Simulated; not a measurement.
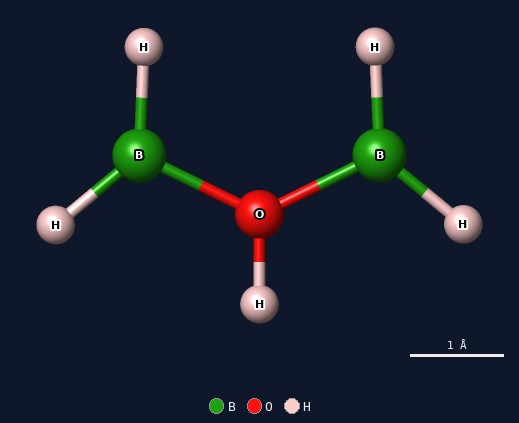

Fig. 1: The structure (ball-and-stick view, seen on its broad side). Bond lengths as drawn: B–H 1.18 Å, B–O 1.45 Å and H–O 0.97 Å.

# Run report: B2H5O (charge +1), single-point calculation

System: B2H5O, charge +1.
Method: RKS PBE-D4/def2-TZVPP.

The geometry comes from this level: PBE0-D4/def2-TZVP.

**Output**
```
Functional definition: PBE
  name "PBE"
  cite "Perdew, Burke & Ernzerhof, Phys. Rev. Lett. 77, 3865 (1996) doi:10.1103/PhysRevLett.77.3865"
  parent pbe
  parameter kappa = 0.804
  parameter beta = 0.06672455060314922
  exchange = pbe_x(kappa = kappa, mu = beta*pi^2/3)
  correlation = pbe_c(beta = beta)
784 factors; their error is unknown
mean field evaluation 1: about -3457.9173 eV, gradient 8.6e1 eV
mean field evaluation 2: about -3420.9045 eV, gradient 1.5e2 eV
mean field evaluation 4: about -3469.7994 eV, gradient 5.9e0 eV
mean field evaluation 8: about -3469.8973 eV, gradient 2.5e-2 eV
mean field evaluation 16: about -3469.8814 eV, gradient 3.1e-5 eV
mean field -3469.88139552 eV, -127.5157893153 hartree, gradient 3.1e-5 eV, S^2 0.000000; 0 other end points of the search recorded, 0 dependent functions left out
reference -3469.88143851 eV, -127.5157908953 hartree; 11, 11 occupied and 152, 152 virtual orbitals, 784 factors
Total energy: -3469.95147568 eV, -127.5183647138 hartree
```

This output came from the following input.

**The input**
```yaml
crystal:
  periodic: [false, false, false]
  atoms:
    - {symbol: B, position_ang: [-0.655977, -1.112720, 0.242400]}
    - {symbol: O, position_ang: [0.420889, -0.144181, 0.138235]}
    - {symbol: B, position_ang: [0.337439, 1.221680, -0.347583]}
    - {symbol: H, position_ang: [-0.322339, -2.159799, 0.673202]}
    - {symbol: H, position_ang: [-1.700843, -0.704797, -0.119516]}
    - {symbol: H, position_ang: [1.301530, -0.445584, 0.428403]}
    - {symbol: H, position_ang: [1.364196, 1.803606, -0.328178]}
    - {symbol: H, position_ang: [-0.744893, 1.541794, -0.686962]}
basis:
  gaussian: {orbitals: def2-TZVPP}
total_charge: 1
hamiltonian: {xc: pbe, dispersion: d4}
```

Run as:
```bash
dft run in.yaml --threads 2 --pin off --events-out ev --progress --plain --max-ram 4352MiB
```

**Key numbers**

```tsv
quantity	value
outcome	converged
total energy	−3469.9515 eV
mean-field energy	−3469.8814 eV
dispersion energy	−0.0700 eV
SCF solution under orbital rotations	stable
hardware	2 threads of Arm Neoverse V1, 95 GiB of memory available, shared host
wall time	1.6 s (CPU time 2.9 s)
peak memory	0.14 GiB
```
